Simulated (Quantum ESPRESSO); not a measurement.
**Collinear magnetic orders of Mn3GaC with Quantum ESPRESSO**

Does Mn3GaC prefer parallel or opposed moments, or none?

Calculated with Quantum ESPRESSO 7.5; PBE; plane waves with GBRV 1.5 PBE potentials, no spin-orbit coupling.

**1. Set-up**

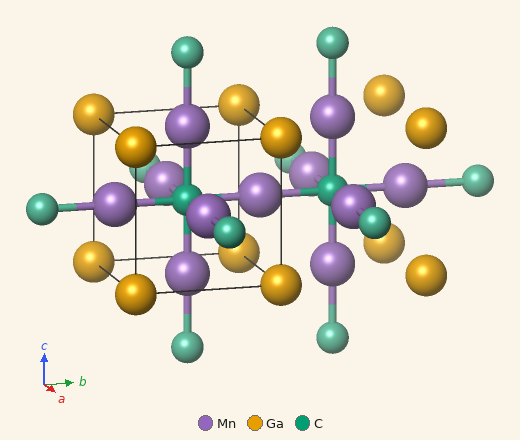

The starting structure, seen slightly off an axis (manganese purple, gallium orange, carbon teal). 1×2×1 cells are drawn. Some periodic images of atoms are drawn too.

Structure file:

```cif
data_structure
_symmetry_space_group_name_H-M 'Pm-3m'
_symmetry_Int_Tables_number 221
_cell_length_a 3.8960
_cell_length_b 3.8960
_cell_length_c 3.8960
_cell_angle_alpha 90.000
_cell_angle_beta 90.000
_cell_angle_gamma 90.000
_cell_volume 59.14
loop_
_atom_site_label
_atom_site_type_symbol
_atom_site_symmetry_multiplicity
_atom_site_Wyckoff_symbol
_atom_site_fract_x
_atom_site_fract_y
_atom_site_fract_z
_atom_site_occupancy
Mn1 Mn 3 c 0.00000 0.50000 0.50000 1
Ga1 Ga 1 a 0.00000 0.00000 0.00000 1
C1 C 1 b 0.50000 0.50000 0.50000 1
```

The cell comes from the Crystallography Open Database.

**2. Run 1, typed as ferro +++**

The signs are those of the starting moments on the seeded atoms, the atoms that are given a moment.

pw.in reads:

```
&CONTROL
  calculation = 'scf'
  prefix = 'pwscf'
  outdir = './tmp'
  pseudo_dir = './pseudo'
  disk_io = 'nowf'
/
&SYSTEM
  ibrav = 0
  celldm(1) = 8
  nat = 5
  ntyp = 3
  ecutwfc = 40
  ecutrho = 280
  nbnd = 50
  occupations = 'smearing'
  smearing = 'fd'
  degauss = 0.00367493
  nspin = 2
  starting_magnetization(1) = 0.2333
  starting_magnetization(2) = 0
  starting_magnetization(3) = 0
/
&ELECTRONS
  conv_thr = 1d-08
  electron_maxstep = 150
  mixing_beta = 0.3
/
ATOMIC_SPECIES
Mn     54.9380 mn_pbe_v1.5.uspp.F.UPF
Ga     69.7230 ga_pbe_v1.4.uspp.F.UPF
C      12.0110 c_pbe_v1.2.uspp.F.UPF
CELL_PARAMETERS alat
   0.9202966226928    0.0000000000000    0.0000000000000
   0.0000000000000    0.9202966226928    0.0000000000000
   0.0000000000000    0.0000000000000    0.9202966226928
ATOMIC_POSITIONS crystal
Mn      0.0000000000    0.5000000000    0.5000000000
Mn      0.5000000000    0.0000000000    0.5000000000
Mn      0.5000000000    0.5000000000    0.0000000000
Ga      0.0000000000    0.0000000000    0.0000000000
C       0.5000000000    0.5000000000    0.5000000000
K_POINTS automatic
8 8 8 0 0 0
```

Command:

```sh
OMP_NUM_THREADS=1 mpirun -n 4 pw.x -nk 4 -in pw.in > pw.out
```

The program printed:

```text
Program PWSCF v.7.5 starts

     Message from routine setup:
     using ibrav=0 with symmetry is DISCOURAGED, use correct ibrav instead

     K-points division:     npool     =       4
     Subspace diagonalization in iterative solution of the eigenvalue problem:

     G-vector sticks info
     --------------------
     sticks:   dense  smooth     PW     G-vecs:    dense   smooth      PW
     Sum        1201     681    221                31463    13613    2373

     Using Slab Decomposition

     bravais-lattice index     =            0
     lattice parameter (alat)  =       8.0000  a.u.
     unit-cell volume          =     399.0740 (a.u.)^3
     number of atoms/cell      =            5
     number of atomic types    =            3
     number of electrons       =        68.00
     number of Kohn-Sham states=           50
     kinetic-energy cutoff     =      40.0000  Ry
     charge density cutoff     =     280.0000  Ry
     scf convergence threshold =      1.0E-08
     mixing beta               =       0.3000
     number of iterations used =            8  plain     mixing
     Exchange-correlation= SLA  PW   PBE  PBE
                           (   1   4   3   4   0   0   0)

     celldm(1)=   8.000000  celldm(2)=   0.000000  celldm(3)=   0.000000
     celldm(4)=   0.000000  celldm(5)=   0.000000  celldm(6)=   0.000000

     crystal axes: (cart. coord. in units of alat)
               a(1) = (   0.920297   0.000000   0.000000 )
               a(2) = (   0.000000   0.920297   0.000000 )
               a(3) = (   0.000000   0.000000   0.920297 )

     reciprocal axes: (cart. coord. in units 2 pi/alat)
               b(1) = (  1.086606  0.000000  0.000000 )
               b(2) = (  0.000000  1.086606  0.000000 )
               b(3) = (  0.000000  0.000000  1.086606 )

     PseudoPot. # 1 for Mn read from file:
     mn_pbe_v1.5.uspp.F.UPF
     Pseudo is Ultrasoft + core correction, Zval = 15.0
     Generated by new atomic code, or converted to UPF format
     Using radial grid of  859 points,  6 beta functions with:
                l(1) =   0
                l(2) =   0
                l(3) =   1
                l(4) =   1
                l(5) =   2
                l(6) =   2
     Q(r) pseudized with  8 coefficients,  rinner =    0.950   0.950   0.950
                                                       0.950   0.950

     PseudoPot. # 2 for Ga read from file:
     ga_pbe_v1.4.uspp.F.UPF
     Pseudo is Ultrasoft + core correction, Zval = 19.0
     Generated by new atomic code, or converted to UPF format
     Using radial grid of  871 points,  6 beta functions with:
                l(1) =   0
                l(2) =   0
                l(3) =   1
                l(4) =   1
                l(5) =   2
                l(6) =   2
     Q(r) pseudized with  8 coefficients,  rinner =    1.250   1.250   1.250
                                                       1.250   1.250

     PseudoPot. # 3 for C  read from file:
     c_pbe_v1.2.uspp.F.UPF
     Pseudo is Ultrasoft + core correction, Zval =  4.0
     Generated by new atomic code, or converted to UPF format
     Using radial grid of  721 points,  4 beta functions with:
                l(1) =   0
                l(2) =   0
                l(3) =   1
                l(4) =   1
     Q(r) pseudized with  8 coefficients,  rinner =    1.100   1.100   1.100

     atomic species   valence    mass     pseudopotential
     Mn               15.00    54.93800     Mn( 1.00)
     Ga               19.00    69.72300     Ga( 1.00)
     C                 4.00    12.01100     C ( 1.00)

     Starting magnetic structure
     atomic species   magnetization
     Mn              0.233
     Ga              0.000
     C               0.000

     48 Sym. Ops., with inversion, found

   Cartesian axes

     site n.     atom                  positions (alat units)
         1        Mn     tau(   1) = (   0.0000000   0.4601483   0.4601483  )
         2        Mn     tau(   2) = (   0.4601483   0.0000000   0.4601483  )
         3        Mn     tau(   3) = (   0.4601483   0.4601483   0.0000000  )
         4        Ga     tau(   4) = (   0.0000000   0.0000000   0.0000000  )
         5        C      tau(   5) = (   0.4601483   0.4601483   0.4601483  )

     number of k points=    35  Fermi-Dirac smearing, width (Ry)=  0.0037
                       cart. coord. in units 2pi/alat
        k(    1) = (   0.0000000   0.0000000   0.0000000), wk =   0.0019531
        k(    2) = (   0.0000000   0.0000000   0.1358258), wk =   0.0117188
        k(    3) = (   0.0000000   0.0000000   0.2716515), wk =   0.0117188
        k(    4) = (   0.0000000   0.0000000   0.4074773), wk =   0.0117188
        k(    5) = (   0.0000000   0.0000000  -0.5433031), wk =   0.0058594
        [... 30 further k-points ...]

     Dense  grid:    31463 G-vectors     FFT dimensions: (  40,  40,  40)

     Smooth grid:    13613 G-vectors     FFT dimensions: (  30,  30,  30)

     Check: negative core charge=   -0.000054
     Generating pointlists ...
     new r_m :   0.1898 (alat units)  1.5185 (a.u.) for type    1
     new r_m :   0.2684 (alat units)  2.1475 (a.u.) for type    2
     new r_m :   0.1898 (alat units)  1.5185 (a.u.) for type    3

     Initial potential from superposition of free atoms

     starting charge      65.4997, renormalised to      68.0000
     Starting wfcs are   55 randomized atomic wfcs

     Self-consistent Calculation

     iteration #  1     ecut=    40.00 Ry     beta= 0.30
     Davidson diagonalization with overlap
     ethr =  1.00E-02,  avg # of iterations =  3.3

     total energy              =   -1058.44343267 Ry
     estimated scf accuracy    <       9.54544003 Ry

     total magnetization       =     5.54 Bohr mag/cell
     absolute magnetization    =     5.95 Bohr mag/cell

     iteration #  2     ecut=    40.00 Ry     beta= 0.30
     Davidson diagonalization with overlap
     ethr =  1.00E-02,  avg # of iterations =  2.0

     total energy              =   -1060.37283438 Ry
     estimated scf accuracy    <       0.50635854 Ry

     total magnetization       =     7.47 Bohr mag/cell
     absolute magnetization    =     8.18 Bohr mag/cell

     iteration #  3     ecut=    40.00 Ry     beta= 0.30
     Davidson diagonalization with overlap
     ethr =  7.45E-04,  avg # of iterations =  2.5

     total energy              =   -1060.46967586 Ry
     estimated scf accuracy    <       0.07158554 Ry

     total magnetization       =     7.07 Bohr mag/cell
     absolute magnetization    =     7.81 Bohr mag/cell

     [... further iterations left out ...]

     iteration # 11     ecut=    40.00 Ry     beta= 0.30
     Davidson diagonalization with overlap
     ethr =  1.86E-08,  avg # of iterations =  2.1

     total energy              =   -1060.49017318 Ry
     estimated scf accuracy    <       0.00000037 Ry

     total magnetization       =     5.92 Bohr mag/cell
     absolute magnetization    =     6.74 Bohr mag/cell

     iteration # 12     ecut=    40.00 Ry     beta= 0.30
     Davidson diagonalization with overlap
     ethr =  5.48E-10,  avg # of iterations =  2.8

     total energy              =   -1060.49017351 Ry
     estimated scf accuracy    <       0.00000103 Ry

     total magnetization       =     5.92 Bohr mag/cell
     absolute magnetization    =     6.74 Bohr mag/cell

     iteration # 13     ecut=    40.00 Ry     beta= 0.30
     Davidson diagonalization with overlap
     ethr =  5.48E-10,  avg # of iterations =  1.6

     total energy              =   -1060.49017399 Ry
     estimated scf accuracy    <       0.00000002 Ry

     total magnetization       =     5.91 Bohr mag/cell
     absolute magnetization    =     6.73 Bohr mag/cell

     iteration # 14     ecut=    40.00 Ry     beta= 0.30
     Davidson diagonalization with overlap
     ethr =  3.22E-11,  avg # of iterations =  2.4

     Magnetic moment per site  (integrated on atomic sphere of radius R)
     atom   1 (R=0.190)  charge= 12.0199  magn=  1.8246
     atom   2 (R=0.190)  charge= 12.0199  magn=  1.8246
     atom   3 (R=0.190)  charge= 12.0199  magn=  1.8246
     atom   4 (R=0.268)  charge= 17.6230  magn= -0.1270
     atom   5 (R=0.190)  charge=  3.0713  magn= -0.1723

     End of self-consistent calculation

     [... lines left out ...]
     the Fermi energy is    15.9275 ev

!    total energy              =   -1060.49017408 Ry
     estimated scf accuracy    <          5.8E-09 Ry
     smearing contrib. (-TS)   =      -0.00323455 Ry
     internal energy E=F+TS    =   -1060.48693953 Ry

     The total energy is F=E-TS. E is the sum of the following terms:
     one-electron contribution =    -591.91031786 Ry
     hartree contribution      =     332.14488350 Ry
     xc contribution           =    -131.94491039 Ry
     ewald contribution        =    -668.77659479 Ry

     total magnetization       =     5.91 Bohr mag/cell
     absolute magnetization    =     6.73 Bohr mag/cell

     convergence has been achieved in  14 iterations

=------------------------------------------------------------------------------=
   JOB DONE.
=------------------------------------------------------------------------------=
```

Wall time 59 s (4 MPI ranks of Arm Neoverse N1, shared host); peak memory 0.45 GiB; 3.9 min of CPU time.

Spin moment in the atom's sphere by atom:

```csv
atom,spin moment in the atom's sphere (μB)
Mn1,1.82
Mn2,1.82
Mn3,1.82
Ga4,-0.13
C5,-0.17
```

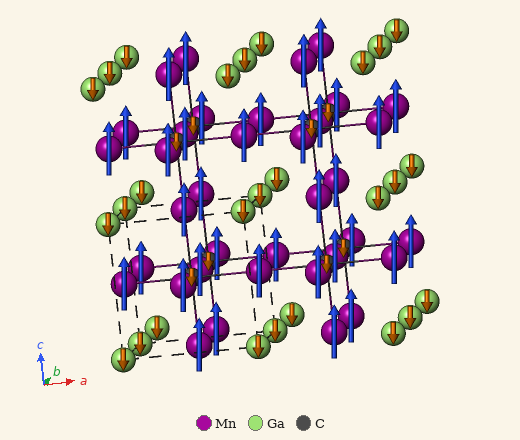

Spin moment in the atom's sphere as arrows, the longest 1.82 μB. Up and down stand for the sign. Arrows give size and sign along the axis of quantisation, drawn up and down the page. Each arrow also spans its atom, so small moments look longer than they are. The two directions have two colours. 2×2×2 cells are drawn. Some periodic images of atoms are drawn too.

This step gave:

| Property | Result |
| --- | --- |
| smearing term TS | 0.04401 eV |
| magnetization | 5.909 μB |
| absolute magnetization | 6.732 μB |
| final state | ferromagnetic |

(Part 1 of 3 ends here.)

[Logs and program files are shortened in this print: banners, set-up blocks, solver, clock and traceback lines can be left out without a mark of their own.]

[Logs are printed without paths, hosts, clocks, repeated set-up lines and the standing remarks that a program may print on its own settings, such as how far it seeks lower states.]

[Hosts, paths, dates, database ids (printed as entryN), source tags and the programs' standing remarks are cut or masked in the printed files.]

[Where a cell is said to come from a database of computed structures, the database is the Materials Project.]
